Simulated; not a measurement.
# Preparing SnO2 (P4_2/mnm) as a host crystal, part 2 of 2

Aim: the runs on the perfect crystal SnO2 (P4_2/mnm) that a defect calculation needs first.

Plane-wave PAW DFT, PBEsol; relaxation of the host's cell and atoms; PAW set soft_1 (the session's first sound run).

So far. Step 3 (Dielectric tensors of the host): The principal values of the electronic dielectric tensor are 4.60, 4.60 and 4.91. The principal values of the static dielectric tensor are 10.42, 13.48 and 13.48.

## Step 4: Defect free supercell relaxed in its symmetry

This step: plane-wave PAW DFT, PBEsol; relaxation of the defect-free supercell in its symmetry; PAW set soft_1.

System of this step: SnO2 (P4_2/mnm). The cell holds 96 atoms: 32 Sn and 64 O. Its edges and angles: a = 11.498 Å, b = 11.498 Å, c = 13.485 Å, α = 54.1°, β = 54.1°, γ = 71.8°.

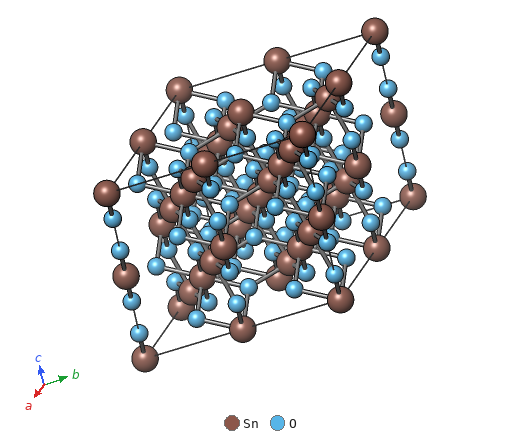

The cell of this step (tin brown, oxygen blue). Some periodic images of atoms are drawn too.

File pristine.symmetric/input.yaml:

```yaml
crystal:
  lattice:
    - [0.0, 9.5356236445, 6.4238053132]
    - [9.5356236445, 0.0, 6.4238053132]
    - [9.5356236445, 9.5356236445, 0.0]
  atoms:
    - { symbol: Sn, position: [0.125, 0.125, 0.125] }
    - { symbol: Sn, position: [0.375, 0.375, 0.375] }
    - { symbol: Sn, position: [0.0, 0.0, 0.0] }
    - { symbol: Sn, position: [0.25, 0.25, 0.25] }
    - { symbol: O, position: [0.0281360785, 0.2218639215, 0.375] }
    - { symbol: O, position: [0.2781360785, 0.4718639215, 0.125] }
    - { symbol: O, position: [0.2218639215, 0.0281360785, 0.375] }
    - { symbol: O, position: [0.4718639215, 0.2781360785, 0.125] }
    - { symbol: O, position: [0.0, 0.0, 0.1531360785] }
    - { symbol: O, position: [0.25, 0.25, 0.4031360785] }
    - { symbol: O, position: [0.0, 0.0, 0.3468639215] }
    - { symbol: O, position: [0.25, 0.25, 0.0968639215] }
    - { symbol: Sn, position: [0.125, 0.125, 0.625] }
    - { symbol: Sn, position: [0.375, 0.375, 0.875] }
    - { symbol: Sn, position: [0.0, 0.0, 0.5] }
    - { symbol: Sn, position: [0.25, 0.25, 0.75] }
    - { symbol: O, position: [0.0281360785, 0.2218639215, 0.875] }
    - { symbol: O, position: [0.2781360785, 0.4718639215, 0.625] }
    - { symbol: O, position: [0.2218639215, 0.0281360785, 0.875] }
    - { symbol: O, position: [0.4718639215, 0.2781360785, 0.625] }
    - { symbol: O, position: [0.0, 0.0, 0.6531360785] }
    - { symbol: O, position: [0.25, 0.25, 0.9031360785] }
    - { symbol: O, position: [0.0, 0.0, 0.8468639215] }
    - { symbol: O, position: [0.25, 0.25, 0.5968639215] }
    - { symbol: Sn, position: [0.125, 0.625, 0.125] }
    - { symbol: Sn, position: [0.375, 0.875, 0.375] }
    - { symbol: Sn, position: [0.0, 0.5, 0.0] }
    - { symbol: Sn, position: [0.25, 0.75, 0.25] }
    - { symbol: O, position: [0.0281360785, 0.7218639215, 0.375] }
    - { symbol: O, position: [0.2781360785, 0.9718639215, 0.125] }
[... 60 atom lines left out ...]
    - { symbol: O, position: [0.7218639215, 0.5281360785, 0.875] }
    - { symbol: O, position: [0.9718639215, 0.7781360785, 0.625] }
    - { symbol: O, position: [0.5, 0.5, 0.6531360785] }
    - { symbol: O, position: [0.75, 0.75, 0.9031360785] }
    - { symbol: O, position: [0.5, 0.5, 0.8468639215] }
    - { symbol: O, position: [0.75, 0.75, 0.5968639215] }
basis:
  ecutwfc: 420
  xc_grid: 2
hamiltonian:
  xc: pbesol
  pseudopotentials: { kind: paw, paw: { folder: soft_1 }, xc_functional: pbe }
kpoints:
  mp_grid: { grid: [1, 1, 1] }
scf:
  occupations: { method: fermi_dirac, width: 0.01 }
  max_iter: 100
  lower_state_search: "off"
output:
  forces: true
relax:
  f_tol: 0.015
  max_steps: 60
  escape_saddle: false
checkpoint:
  write: "../pristine.symmetric.run"
  compress: false
  write_wavefunctions: false
  write_every: 100000
```

Launch:

```sh
> dft run input.yaml --threads 32 --pin off --max-ram 84787MiB --backend cuda --events-out ev --progress --plain --runs-dir out --max-vram 78GiB
```

Numbers of over 12 decimals in the logs are rounded to 6 here.

The program printed:

```text
[...]
device memory: the entry about to start is reckoned to put 3.9 GiB on a device that reports 169.1 GiB free (of which the cap on the GPU budget leaves the run 78.0 GiB)
GPU FFT provider: cuFFT
GPU libraries: cuBLAS 13.8.1, cuFFT 12.4.0, cuSOLVER 12.3.2
GPU matrix products: emulated (plane waves: as basis.precision tells), large ones in fixed point in workspaces of 1.00 GiB
Crystal: 96 atoms, lattice volume = 1168.209 Å³
Basis set: ecut = 420 eV, 22821 PW (Γ), exchange–correlation on 160×160×192 points (8 copies of the dense FFT grid, shifted against one another)
Bands: 512, of which v1, the nominal top of the filled ones, is band 416 counted from 1 (415 counted from 0)
Symmetry: 256 space group operations
[...]
k-points: 1
[...]
GPU buffer pool allocated for 614400 grid points (all kernels)
GPU transforms: local potential and band sums: pruned to the plane-wave sphere, on 80×80×90
[...]
SCF iter   1: F=—  HF=-226299.847935 eV  |Δ(HF+E_count)|=         —  Δρ=6.96e-2  dr2=4.20e1  Hψ=1841
[...]
SCF iter   7: F=-226290.637195 eV  HF=-226290.637194 eV  |Δ(HF+E_count)|=   4.12e-6  Δρ=1.07e-5  dr2=1.67e-6  Hψ=1586
SCF 1 converged in 7 iterations: F = -226290.637195 eV  dr2 = 1.67e-6
[...]
relax step   1: F+E_penalty+E_count = -226290.63719468 eV  Δ(F+E_penalty+E_count) = +0.000e0 eV  max|allowed force component| = 4.111e-2 eV/Å  Δτ_max = 0.0000 Å  (7 SCF iters, dr2 threshold 5.63e-6 eV, accepted)
[...]
SCF iter   5: F=-226290.641685 eV  HF=-226290.641685 eV  |Δ(HF+E_count)|=   4.66e-8  Δρ=2.68e-6  dr2=7.99e-8  Hψ=1556
SCF 2 converged in 5 iterations: F = -226290.641685 eV  dr2 = 7.99e-8
relax step   2: F+E_penalty+E_count = -226290.64168478 eV  Δ(F+E_penalty+E_count) = -4.490e-3 eV  max|allowed force component| = 1.207e-2 eV/Å  Δτ_max = 0.0019 Å  (5 SCF iters, accepted)
SCF converged after 5 iterations
Free energy (F): -226290.641685 eV
[...]
Internal energy: -226290.641685 eV  (E = F + TS)
E sigma→0 (E₀):  -226290.641685 eV
Fermi energy:    9.606391 eV
[...]
--- Forces (eV/Å), atoms counted from 1 ---
  atom   1  Sn     0.00000000    -0.00000000    -0.00000000
  atom   2  Sn     0.00000000    -0.00000000    -0.00000000
  atom   3  Sn    -0.00000000     0.00000000    -0.00000000
  atom   4  Sn    -0.00000000    -0.00000000    -0.00000000
  atom   5  O     -0.01207071     0.01207071    -0.00000000
  atom   6  O     -0.01207071     0.01207071    -0.00000000
  [... 90 more lines of this table ...]
  max |Σ_I F_I| component: 6.42e-17 eV/Å
--- Relaxed structure (2 steps of the walk, 2 accepted, 0 SCFs on fresh bases) ---
  F+E_penalty+E_count = -226290.64168478 eV   max|allowed force component| = 1.207e-2 eV/Å
  atoms:
    - { symbol: Sn, position: [0.125000, 0.125000, 0.125000] }
    - { symbol: Sn, position: [0.375000, 0.375000, 0.375000] }
    - { symbol: Sn, position: [0, 0, 0] }
    - { symbol: Sn, position: [0.250000, 0.250000, 0.250000] }
    - { symbol: O, position: [0.028274, 0.221726, 0.375] }
    - { symbol: O, position: [0.278274, 0.471726, 0.125000] }
  [... 90 more lines of this table ...]
```

Wall time 2.4 s (1 × NVIDIA GB200 with 32 threads of Arm Neoverse V2, shared host); peak memory 1.2 GiB.

Hardly anything moved in the relaxation; the energy changed by under 0.2 meV an atom.

## Step 5: Defect free supercell relaxed from displaced atoms

This step: plane-wave PAW DFT, PBEsol; relaxation of the defect-free supercell from random displacements, a test of the host's stability; PAW set soft_1.

pristine.rattled/input.yaml, as its differences from pristine.symmetric/input.yaml of step 4:

```diff
@@ -59,6 +59,6 @@
   f_tol: 0.015
-  max_steps: 60
-  escape_saddle: false
+  max_steps: 120
+  random_displacement: { amplitude: 0.06, seed: 2145 }
 checkpoint:
-  write: "../pristine.symmetric.run"
+  write: "../pristine.rattled.run"
   compress: false
```

The program printed:

```text
[...]
GPU FFT provider: cuFFT
GPU libraries: cuBLAS 13.8.1, cuFFT 12.4.0, cuSOLVER 12.3.2
[...]
Crystal: 96 atoms, lattice volume = 1168.209 Å³
Basis set: ecut = 420 eV, 22821 PW (Γ), exchange–correlation on 160×160×192 points (8 copies of the dense FFT grid, shifted against one another)
Bands: 512, of which v1, the nominal top of the filled ones, is band 416 counted from 1 (415 counted from 0)
Symmetry: 1 space group operations
k-points: 1
[...]
GPU buffer pool allocated for 614400 grid points (all kernels)
[...]
SCF iter   1: F=—  HF=-226296.807431 eV  |Δ(HF+E_count)|=         —  Δρ=7.00e-2  dr2=4.28e1  Hψ=1836
[...]
SCF iter   7: F=-226287.354547 eV  HF=-226287.354546 eV  |Δ(HF+E_count)|=   7.51e-7  Δρ=1.11e-5  dr2=1.74e-6  Hψ=1588
SCF 1 converged in 7 iterations: F = -226287.354547 eV  dr2 = 1.74e-6
[...]
relax step   1: F+E_penalty+E_count = -226287.35454686 eV  Δ(F+E_penalty+E_count) = +0.000e0 eV  max|allowed force component| = 3.123e0 eV/Å  Δτ_max = 0.0000 Å  (7 SCF iters, dr2 threshold 5.63e-6 eV, accepted)
[...]
relax step   2: F+E_penalty+E_count = -226290.15432603 eV  Δ(F+E_penalty+E_count) = -2.800e0 eV  max|allowed force component| = 1.184e0 eV/Å  Δτ_max = 0.1002 Å  (7 SCF iters, dr2 threshold 1.00e-4 eV, accepted)
relax step   3: F+E_penalty+E_count = -226290.64180253 eV  Δ(F+E_penalty+E_count) = -4.875e-1 eV  max|allowed force component| = 1.450e-2 eV/Å  Δτ_max = 0.0686 Å  (6 SCF iters, dr2 threshold 8.77e-5 eV, accepted)
[...]
SCF iter   5: F=-226290.641827 eV  HF=-226290.641827 eV  |Δ(HF+E_count)|=  2.62e-10  Δρ=1.31e-6  dr2=2.87e-8  Hψ=1598
SCF 4 converged in 5 iterations: F = -226290.641827 eV  dr2 = 2.87e-8
relax step   4: F+E_penalty+E_count = -226290.64182748 eV  Δ(F+E_penalty+E_count) = -2.495e-5 eV  max|allowed force component| = 1.459e-2 eV/Å  Δτ_max = 0.0000 Å  (5 SCF iters, accepted)
SCF converged after 5 iterations
Free energy (F): -226290.641827 eV
[...]
Internal energy: -226290.641827 eV  (E = F + TS)
E sigma→0 (E₀):  -226290.641827 eV
Fermi energy:    9.607163 eV
[...]
--- Forces (eV/Å), atoms counted from 1 ---
  atom   1  Sn    -0.00683145    -0.00065715     0.00464789
  atom   2  Sn    -0.00280687     0.00562522    -0.00253195
  atom   3  Sn     0.00675130     0.00821361     0.00591114
  atom   4  Sn    -0.00401179    -0.00020208     0.00589049
  atom   5  O      0.00453289     0.00179459     0.00380764
  atom   6  O      0.00034311    -0.00397231     0.00576247
  [... 90 more lines of this table ...]
  max |Σ_I F_I| component: 3.13e-5 eV/Å
--- Relaxed structure (4 steps of the walk, 4 accepted, 0 SCFs on fresh bases) ---
  F+E_penalty+E_count = -226290.64182748 eV   max|allowed force component| = 1.459e-2 eV/Å
  atoms:
    - { symbol: Sn, position: [0.125369, 0.124776, 0.125371] }
    - { symbol: Sn, position: [0.375531, 0.374821, 0.375256] }
    - { symbol: Sn, position: [0.000448, -0.000222, 0.000237] }
    - { symbol: Sn, position: [0.250343, 0.249704, 0.250433] }
    - { symbol: O, position: [0.028707, 0.221407, 0.375174] }
    - { symbol: O, position: [0.278785, 0.471339, 0.125390] }
  [... 90 more lines of this table ...]
```

Wall time 3.4 s (1 × NVIDIA GB200 with 32 threads); peak memory 1.2 GiB.

Relaxation path:

```csv
step,energy less that of the first step (eV),largest force component (eV/Å)
1,0.0000,3.1230
2,-2.7998,1.1844
3,-3.2873,0.0145
4,-3.2873,0.0146
```

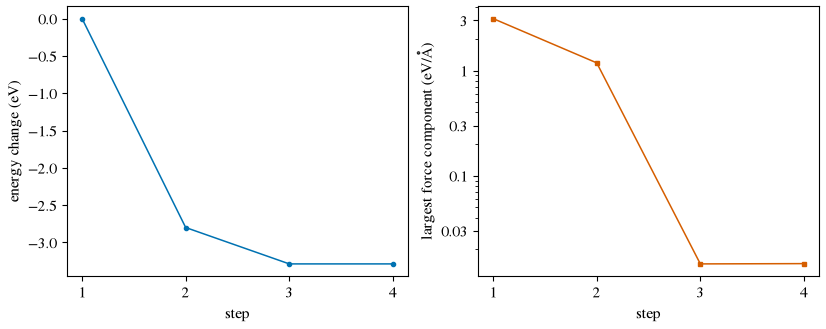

Energy and largest force along the relaxation.

The relaxation ends 34 meV an atom lower than the displaced start, with a largest force component of 0.015 eV/Å.

## Step 6: Host on a dense mesh

This step: plane-wave PAW DFT, PBEsol; single point of the defect-free host, a test of the k-point sampling; PAW set soft_1.

System of this step: SnO2 (P4_2/mnm). The structure is tetragonal, space group P4_2/mnm (No. 136). The conventional cell has a = 4.768 Å, b = 4.768 Å, c = 3.212 Å, α = 90.00°, β = 90.00°, γ = 90.00°. Sn has 6 O at 2.07 Å nearest. Nearest to O lie 3 Sn at 2.07 Å. Farther neighbours and most contacts between anions are not listed.

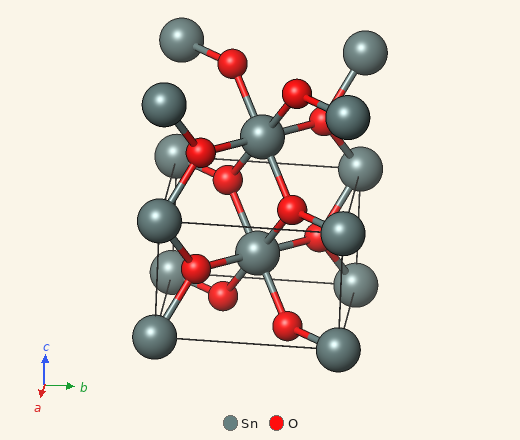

The cell of this step (tin teal, oxygen red). 1×1×2 cells are drawn. Some periodic images of atoms are drawn too.

File dense/input.yaml:

```yaml
crystal:
  lattice:
    - [4.7678118222, 0.0, 0.0]
    - [0.0, 4.7678118222, 0.0]
    - [0.0, 0.0, 3.2119026566]
  atoms:
    - { symbol: Sn, position: [0.5, 0.5, 0.5] }
    - { symbol: Sn, position: [0.0, 0.0, 0.0] }
    - { symbol: O, position: [0.193727843, 0.806272157, 0.5] }
    - { symbol: O, position: [0.806272157, 0.193727843, 0.5] }
    - { symbol: O, position: [0.306272157, 0.306272157, 0.0] }
    - { symbol: O, position: [0.693727843, 0.693727843, 0.0] }
basis:
  ecutwfc: 420
  xc_grid: 2
hamiltonian:
  xc: pbesol
  pseudopotentials: { kind: paw, paw: { folder: soft_1 }, xc_functional: pbe }
kpoints:
  mp_grid: { grid: [6, 6, 9] }
scf:
  occupations: { method: fermi_dirac, width: 0.01 }
  max_iter: 100
  lower_state_search: "off"
checkpoint:
  write: "../dense.run"
  compress: false
  write_wavefunctions: false
  write_every: 100000
```

The program printed:

```text
[...]
GPU FFT provider: cuFFT
GPU libraries: cuBLAS 13.8.1, cuFFT 12.4.0, cuSOLVER 12.3.2
[...]
Crystal: 6 atoms, lattice volume = 73.013 Å³
Basis set: ecut = 420 eV, 1435 PW (Γ), exchange–correlation on 64×64×48 points (8 copies of the dense FFT grid, shifted against one another)
Bands: 32, of which v1, the nominal top of the filled ones, is band 26 counted from 1 (25 counted from 0)
Symmetry: 16 space group operations
[...]
k-points: 50 of 324
[...]
GPU buffer pool allocated for 24576 grid points (all kernels)
[...]
SCF iter   1: F=—  HF=-14143.798690 eV  |Δ(HF+E_count)|=         —  Δρ=6.91e-2  dr2=2.56e0  Hψ=7090
[...]
SCF iter   7: F=-14143.237447 eV  HF=-14143.237447 eV  |Δ(HF+E_count)|=   1.52e-7  Δρ=6.85e-6  dr2=2.84e-8  Hψ=3964
SCF 1 converged in 7 iterations: F = -14143.237447 eV  dr2 = 2.84e-8
[...]
SCF converged after 7 iterations
Free energy (F): -14143.237447 eV
[...]
Internal energy: -14143.237447 eV  (E = F + TS)
E sigma→0 (E₀):  -14143.237447 eV
Fermi energy:    9.593027 eV
[...]
```

The job ended after 1.1 s (1 × NVIDIA GB200 with 32 threads; peak memory 0.98 GiB).

## Step 7: Defect free supercell at the zone centre

System of this step: SnO2 (P4_2/mnm). The cell holds 96 atoms: 32 Sn and 64 O. Cell: a = 11.498 Å, b = 11.498 Å, c = 13.485 Å, α = 54.1°, β = 54.1°, γ = 71.8°.

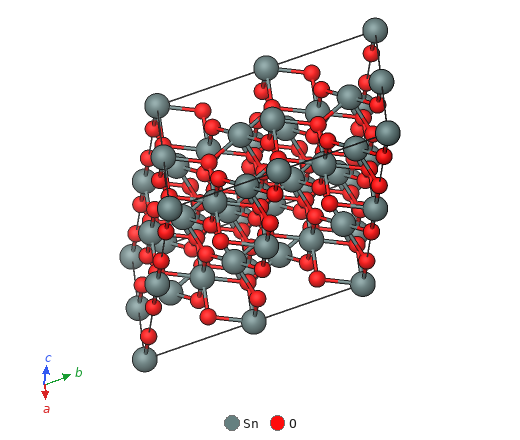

The cell of this step (tin teal, oxygen red). Some periodic images of atoms are drawn too.

pristine.sampling_gamma/input.yaml, as its differences from pristine.rattled/input.yaml of step 5:

```diff
@@ -55,10 +55,4 @@
   lower_state_search: "off"
-output:
-  forces: true
-relax:
-  f_tol: 0.015
-  max_steps: 120
-  random_displacement: { amplitude: 0.06, seed: 2145 }
 checkpoint:
-  write: "../pristine.rattled.run"
+  write: "../pristine.sampling_gamma.run"
   compress: false
```

The program printed:

```text
[...]
GPU FFT provider: cuFFT
GPU libraries: cuBLAS 13.8.1, cuFFT 12.4.0, cuSOLVER 12.3.2
[...]
Crystal: 96 atoms, lattice volume = 1168.209 Å³
Basis set: ecut = 420 eV, 22821 PW (Γ), exchange–correlation on 160×160×192 points (8 copies of the dense FFT grid, shifted against one another)
Bands: 512, of which v1, the nominal top of the filled ones, is band 416 counted from 1 (415 counted from 0)
Symmetry: 256 space group operations
[...]
k-points: 1
[...]
GPU buffer pool allocated for 614400 grid points (all kernels)
[...]
SCF iter   1: F=—  HF=-226299.847919 eV  |Δ(HF+E_count)|=         —  Δρ=6.96e-2  dr2=4.20e1  Hψ=1841
[...]
SCF iter   8: F=-226290.637195 eV  HF=-226290.637195 eV  |Δ(HF+E_count)|=   8.86e-7  Δρ=2.07e-6  dr2=4.16e-8  Hψ=1195
SCF 1 converged in 8 iterations: F = -226290.637195 eV  dr2 = 4.16e-8
[...]
SCF converged after 8 iterations
Free energy (F): -226290.637195 eV
[...]
Internal energy: -226290.637195 eV  (E = F + TS)
E sigma→0 (E₀):  -226290.637195 eV
Fermi energy:    9.604492 eV
[...]
```

It took 1.5 s on 1 × NVIDIA GB200 with 32 threads; peak memory 1.3 GiB.

## Step 8: Defect free supercell at the quarter point

The supercell is run at one point off the zone centre, to see how far that sampling misses the dense mesh.

pristine.sampling_quarter/input.yaml, as its differences from pristine.sampling_gamma/input.yaml of step 7:

```diff
@@ -50,3 +50,3 @@
 kpoints:
-  mp_grid: { grid: [1, 1, 1] }
+  mp_grid: { grid: [1, 1, 1], shift: [0.25, 0.25, 0.25] }
 scf:
@@ -56,3 +56,3 @@
 checkpoint:
-  write: "../pristine.sampling_gamma.run"
+  write: "../pristine.sampling_quarter.run"
   compress: false
```

The program printed:

```text
[...]
GPU FFT provider: cuFFT
GPU libraries: cuBLAS 13.8.1, cuFFT 12.4.0, cuSOLVER 12.3.2
[...]
Crystal: 96 atoms, lattice volume = 1168.209 Å³
Basis set: ecut = 420 eV, 22821 PW (Γ), exchange–correlation on 160×160×192 points (8 copies of the dense FFT grid, shifted against one another)
Bands: 512, of which v1, the nominal top of the filled ones, is band 416 counted from 1 (415 counted from 0)
Symmetry: 64 space group operations
k-points: 1
[...]
GPU buffer pool allocated for 614400 grid points (all kernels)
[...]
SCF iter   1: F=—  HF=-226300.407573 eV  |Δ(HF+E_count)|=         —  Δρ=6.93e-2  dr2=4.13e1  Hψ=1848
[...]
SCF iter   8: F=-226291.351340 eV  HF=-226291.351340 eV  |Δ(HF+E_count)|=   2.63e-8  Δρ=2.05e-6  dr2=4.11e-8  Hψ=1313
SCF 1 converged in 8 iterations: F = -226291.351340 eV  dr2 = 4.11e-8
[...]
SCF converged after 8 iterations
Free energy (F): -226291.351340 eV
[...]
Internal energy: -226291.351340 eV  (E = F + TS)
E sigma→0 (E₀):  -226291.351340 eV
Fermi energy:    9.817058 eV
[...]
```

It took 1.8 s on 1 × NVIDIA GB200 with 32 threads; peak memory 1.4 GiB.

## Step 9: Outcome

```json
{
 "primitive cell vectors, lengths": "4.768, 4.768, 3.212 Å",
 "electronic dielectric constant": "principal values (4.60, 4.60, 4.91)",
 "static dielectric constant": "principal values (10.42, 13.48, 13.48)",
 "gap on the k-mesh of the response run (PBEsol)": "0.92 eV",
 "supercell relaxed in its symmetry less the displaced and relaxed one": "0.000 eV",
 "energy an atom at the zone centre alone less that on the dense mesh": "0.012 eV",
 "energy an atom at one point at (¼, ¼, ¼) less that on the dense mesh": "0.005 eV"
}
```

**Reading.** Step 5: The energy fell by 3.287 eV from the randomly displaced start; against the sites as typed, O43 ends farthest off, by 0.01 Å, once the mean shift is taken out. The displaced cell ends within 0.01 eV of the symmetric one relaxed in its symmetry, so no lower structure shows in this supercell. The k-mesh can miss the band edges, so this gap is an upper bound at this level. All at zero temperature.

[Logs are printed without paths, hosts, clocks, repeated set-up lines and the standing remarks that a program may print on its own settings, such as how far it seeks lower states.]

[Hosts, paths, dates, database ids (printed as entryN), source tags and the programs' standing remarks are cut or masked in the printed files.]

[Runs of the host that timed out are not shown.]

[For some hosts the program warned that the k-mesh of the response run may be too coarse for force constants and the static dielectric constant; such warnings are not always shown.]

[The program warned that the k-mesh of a response run behind this text may be too coarse: force constants, and the static dielectric constant and all else formed from them, are not shown converged.]
